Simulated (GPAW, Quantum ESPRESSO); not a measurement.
# MnSe (F-43m): the Mn K absorption edge, part 3 of 3

What does one-electron theory with a core hole give for the Mn K edge of MnSe (F-43m)?

Quantum ESPRESSO 7.5; X-ray absorption near-edge structure, plane-wave PAW LDA, one-electron final states by a Lanczos continued fraction.

So far. Step 8 (Spectrum with XCH, Mn atom 2): Main maxima below 30 eV (height): 7.0 eV (1.49), 13.6 eV (1.39), 15.8 eV (1.43), 18.7 eV (1.38), 26.0 eV (1.29) and 29.1 eV (1.39).  Step 8 (Spectrum with XCH, Mn atom 2): The total-energy difference is 6546.64 eV. One term is added: -25.71 eV, since the hole is spin-paired here and a spin-polarised one costs that much less in the free atom (computed apart). The photon energy is then 6520.93 eV. The tabulated edge of the element is 6539 eV.

The database entry behind the starting cell is an old determination (1938), so it need not match the best structure at ambient conditions.

**9. Another broadening**

The final state's lifetime shortens with energy, so measured features broaden above the edge; the saved Lanczos coefficients are redrawn with a width that grows.

xspectra_plot.in

```
&input_xspectra
   calculation='xanes_dipole', edge='K'
   prefix='x', outdir='tmp', xiabs=2, xe0=5.1076
   xonly_plot=.true., x_save_file='xanes.sav'
   xniter=3000, xcheck_conv=20, xerror=0.005
   xcoordcrys=.false., xepsilon(1)=1, xepsilon(2)=0, xepsilon(3)=0
/
&plot
   xnepoint=285, xemin=-10, xemax=45, terminator=.true., cut_occ_states=.true.
   gamma_mode='variable', gamma_energy(1)=4, gamma_energy(2)=25, gamma_value(1)=0.58, gamma_value(2)=4
/
&pseudos
   filecore='../Mn.wfc'
/
&cut_occ
   cut_desmooth=0.1, cut_stepl=0.05, cut_stepu=0.05, cut_ierror=1e-5
/
4 4 4 0 0 0
```

Launch:

```sh
> OMP_NUM_THREADS=1 xspectra.x -in xspectra_plot.in > xspectra_plot.out
```

What it wrote:

```text
     [... banner and references ...]
Reading input_file
     -------------------------------------------------------------------------

     calculation: xanes_dipole

     xonly_plot: TRUE
        => only the spectrum plot

     main plot parameters:
        cut_occ_states: TRUE
        gamma_mode:  variable
        -> first, constant up to point ( 4.00, 0.58) [eV]
        -> then, linear up to point (25.00, 4.00) [eV]
        -> finally, constant up to xemax
        xemin [eV]: -10.00
        xemax [eV]:  45.00
        xnepoint:  285
[...]
xemin [eV]: -10.00
        xemax [eV]:  45.00
        xnepoint:  285
        energy-dependent broadening parameter:
         -> first, constant up to point ( 4.00, 0.58) [eV]
         -> then, linear up to point (25.00, 4.00) [eV]
         -> finally, constant up to xemax
        Core level energy [eV]:  -6539.
         (from electron binding energy of neutral atoms in X-ray data booklet)

     Cross-section successfully written in xanes.dat

     -------------------------------------------------------------------------
                                END JOB XSpectra
     -------------------------------------------------------------------------
[key lines of the parts left out:]
Fermi level [eV]:   5.4549
```

Wall time 1.6 s (1 MPI rank of Arm Neoverse V1, shared host); peak memory 0.04 GiB.

With a Lorentzian half width 0.58 eV up to 4 eV, rising linearly to 4 eV at 25 eV, the maxima are 7.0 eV (1.34) and 15.2 eV (1.30).

**10. Quadrupole spectrum with XCH, Mn atom 2**

Pre-edge features of transition metals can come from s→d transitions, which the dipole operator misses, so the quadrupole term is computed on the same field.

Changed against the first core-hole run: operator from dipole to quadrupole.

xspectra.in

```
&input_xspectra
   calculation='xanes_quadrupole', edge='K'
   prefix='x', outdir='tmp', xiabs=2, xe0=5.1076
   xonly_plot=.false., x_save_file='xanes.sav'
   xniter=3000, xcheck_conv=20, xerror=0.005
   xcoordcrys=.false., xepsilon(1)=1, xepsilon(2)=0, xepsilon(3)=0
   xkvec(1)=0, xkvec(2)=1, xkvec(3)=0
/
&plot
   xnepoint=156, xemin=-8, xemax=22, terminator=.true., cut_occ_states=.true.
   xgamma=0.58
/
&pseudos
   filecore='../Mn.wfc'
/
&cut_occ
   cut_desmooth=0.1, cut_stepl=0.05, cut_stepu=0.05, cut_ierror=1e-5
/
4 4 4 0 0 0
```

Launch:

```sh
> OMP_NUM_THREADS=1 mpirun --oversubscribe --bind-to none -np 4 xspectra.x -nk 4 -in xspectra.in > xspectra.out
```

What it wrote:

```text
     [... banner and references ...]
Reading input_file

     calculation: xanes_qyadrupole

     xepsilon  [cartesian coordinates]:   1.000000   0.000000   0.000000

     xonly_plot: FALSE
        => complete calculation: Lanczos + spectrum plot

     filecore (core-wavefunction file): ../Mn.wfc

     main plot parameters:
        cut_occ_states: TRUE
        gamma_mode:  constant
        -> using xgamma [eV]:  0.58
        xemin [eV]:  -8.00
        xemax [eV]:  22.00
        xnepoint:  156
        xe0 [eV]:   5.107600 (energy zero read in input file)

[...]
Results of STEP 1 successfully written in x_save_file
     x_save_file name:
     ->  xanes.sav
     x_save_file version:  2

     ... End STEP 1 ...

     ... Begin STEP 2 ...

     The spectrum is calculated using the following parameters:
        xe0 [eV]:    5.1076
        the occupied states are elimintate from the spectrum
        xemin [eV]:  -8.00
        xemax [eV]:  22.00
        xnepoint:  156
        constant broadening parameter [eV]:    0.580
        Core level energy [eV]:  -6539.
         (from electron binding energy of neutral atoms in X-ray data booklet)

     Cross-section successfully written in xanes.dat

     ... End STEP 2 ...

                                END JOB XSpectra
```

It took 2.5 min on 4 MPI ranks; peak memory 0.24 GiB.

Dipole and quadrupole parts on one scale (eps x, k y):

| E (eV) | dipole | quadrupole × 20 |
| --- | --- | --- |
| -3.0 | 0.03 | 0.01 |
| -2.0 | 0.04 | 0.03 |
| -1.0 | 0.06 | 0.07 |
| 0.0 | 0.13 | 0.28 |
| 1.0 | 0.21 | 0.28 |
| 2.0 | 0.25 | 0.13 |
| 3.0 | 0.31 | 0.06 |
| 4.0 | 0.52 | 0.04 |
| 5.0 | 0.69 | 0.04 |
| 6.0 | 1.10 | 0.04 |
| 7.0 | 1.49 | 0.04 |
| 8.0 | 1.17 | 0.03 |
| 9.0 | 1.02 | 0.03 |
| 10.0 | 1.22 | 0.03 |
| 11.0 | 1.07 | 0.02 |
| 12.0 | 1.03 | 0.02 |
| 13.0 | 1.24 | 0.03 |
| 14.0 | 1.37 | 0.03 |
| 15.0 | 1.41 | 0.03 |
| 16.0 | 1.41 | 0.03 |
| 17.0 | 1.24 | 0.03 |
| 18.0 | 1.26 | 0.03 |
| 19.0 | 1.34 | 0.03 |
| 20.0 | 1.15 | 0.03 |
| 21.0 | 1.05 | 0.03 |
| 22.0 | 1.26 | 0.03 |

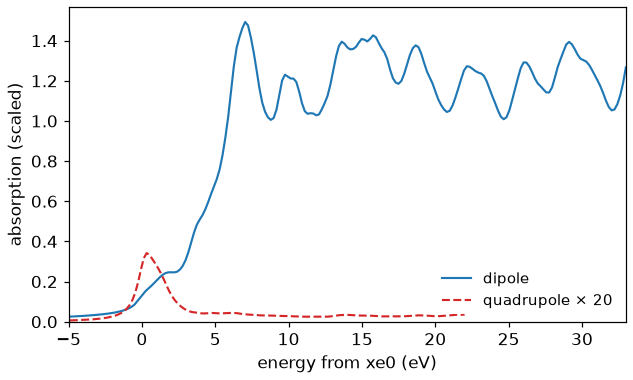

Dipole spectrum and the quadrupole part, magnified.

**11. What the core hole does**

Both curves are counted from their own zero, so only the shift of weight within the empty states shows.

| E (eV) | no hole | XCH |
| --- | --- | --- |
| -2.0 | 0.04 | 0.04 |
| -1.0 | 0.06 | 0.06 |
| 0.0 | 0.12 | 0.13 |
| 1.0 | 0.21 | 0.21 |
| 2.0 | 0.30 | 0.25 |
| 3.0 | 0.38 | 0.31 |
| 4.0 | 0.53 | 0.52 |
| 5.0 | 0.73 | 0.69 |
| 6.0 | 1.17 | 1.10 |
| 7.0 | 1.42 | 1.49 |
| 8.0 | 1.17 | 1.17 |
| 9.0 | 1.00 | 1.02 |
| 10.0 | 1.21 | 1.22 |
| 11.0 | 1.13 | 1.07 |
| 12.0 | 1.04 | 1.03 |
| 13.0 | 1.07 | 1.24 |
| 14.0 | 1.57 | 1.37 |
| 15.0 | 1.48 | 1.41 |
| 16.0 | 1.11 | 1.41 |
| 17.0 | 1.29 | 1.24 |
| 18.0 | 1.53 | 1.26 |
| 19.0 | 1.09 | 1.34 |
| 20.0 | 1.05 | 1.15 |
| 21.0 | 1.27 | 1.05 |
| 22.0 | 1.18 | 1.26 |
| 23.0 | 1.10 | 1.24 |
| 24.0 | 1.15 | 1.10 |
| 25.0 | 1.19 | 1.04 |
| 26.0 | 1.16 | 1.29 |
| 27.0 | 1.16 | 1.19 |
| 28.0 | 1.24 | 1.18 |
| 29.0 | 1.26 | 1.39 |
| 30.0 | 1.31 | 1.31 |
| 31.0 | 1.21 | 1.21 |
| 32.0 | 1.05 | 1.05 |

With each curve scaled to its own mean, the area from −2 to 6 eV with the hole is 2.7 against 2.9, and the centre of weight from −1 to 20 eV moves by +0.1 eV (first and strongest maxima below 20 eV: 6.8 eV (1.43), 14.4 eV (1.64) and 17.7 eV (1.55) without the hole, 7.0 eV (1.49), 13.6 eV (1.39) and 15.8 eV (1.43) with it), a small effect on these measures.

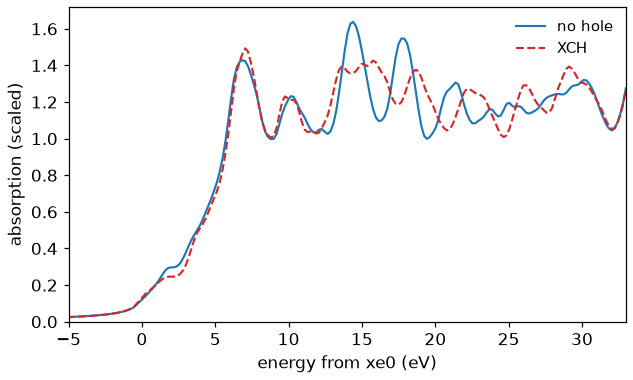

The Mn K edge with and without the core hole, each from its own zero; the highest intensity below 24 eV lies at 7.0 eV with the hole.

**12. Runs not followed above**

These runs aren't followed: redraws of a spectrum that repeat one shown, runs with a planted fault or a state judged unsound, or a program's part that gave no sound spectrum.

| program | step | status |
| --- | --- | --- |
| GPAW | ground state | converged |
| GPAW | no core hole | converged |
| GPAW | supercell ground state | converged |
| GPAW | spectrum with XCH | not converged |
| GPAW | edge energy | not converged |

**13. Outcome**

```
absorber and edge                               : Mn K, atom 2 of the ground-state input (counted from 1)
surroundings                                    : 4 Se at 2.52 Å (tetrahedral, site symmetry -43m)
highest intensity below 24 eV                   : 7.0 eV above the zero, height 1.49
photon energy of the zero, with the added terms : 6520.9 eV (raw 6546.6 eV; LDA puts this hole about 15 eV below PBE, itself good to a few eV)
```

The Mn K edge of atom 2, with 4 Se at 2.52 Å (tetrahedral, site symmetry -43m), has its highest intensity of the first 24 eV at 7.0 eV above the zero, near 6528 eV in photon energy (LDA puts this hole about 15 eV below PBE, itself good to a few eV), 1.5 times the mean level of the first 20 eV (Lorentzian half width 0.58 eV). With each curve scaled to its own mean, the area from −2 to 6 eV with the hole is 2.7 against 2.9, and the centre of weight from −1 to 20 eV moves by +0.1 eV (first and strongest maxima below 20 eV: 6.8 eV (1.43), 14.4 eV (1.64) and 17.7 eV (1.55) without the hole, 7.0 eV (1.49), 13.6 eV (1.39) and 15.8 eV (1.43) with it), a small effect on these measures. The quadrupole part peaks at 0.5 eV with 1.7 % of the dipole spectrum's mean level. The same cell was also set up in GPAW; that part failed, was judged unsound or used a data set known to give false states; its runs are listed without their results. 2 further runs of this session are left out of this account as redundant. The unit cell's mesh shows no gap over 0.35 eV. That is right for a metallic compound; for a small-gap or correlated insulator it would be the fault of the functional or of the assumed magnetic order, and the hole would be screened too well. Quadrupole 1s→3d transitions, which feed the pre-edge, are not in the dipole spectrum. The spins start ferromagnetically in a simple order, which needn't be the measured one; gap and edge can depend on it. The holes are only 5.8 Å apart, so the shape is probably not converged with cell size; no larger cell was run here. Lifetime broadening is put in by hand, and intensities beyond about 20 eV depend on it and on the partial waves. The structure is a published determination, not relaxed.

[Banner, clock and machine lines of the logs are left out without a mark of their own.]

[Logs are printed without paths, hosts, clocks, repeated set-up lines and the standing remarks that a program may print on its own settings, such as how far it seeks lower states.]

[Hosts, paths, dates, database ids (printed as entryN), source tags and the programs' standing remarks are cut or masked in the printed files.]

[Lists of maxima count a maximum above −3 eV only where it reaches 4 % of the highest in the window and stands out from its surroundings by 2 % of it (1.5 % where it reaches 55 %); shoulders and weaker maxima are passed over, and of the rest the first, up to two pre-edge ones and the few strongest are named.]
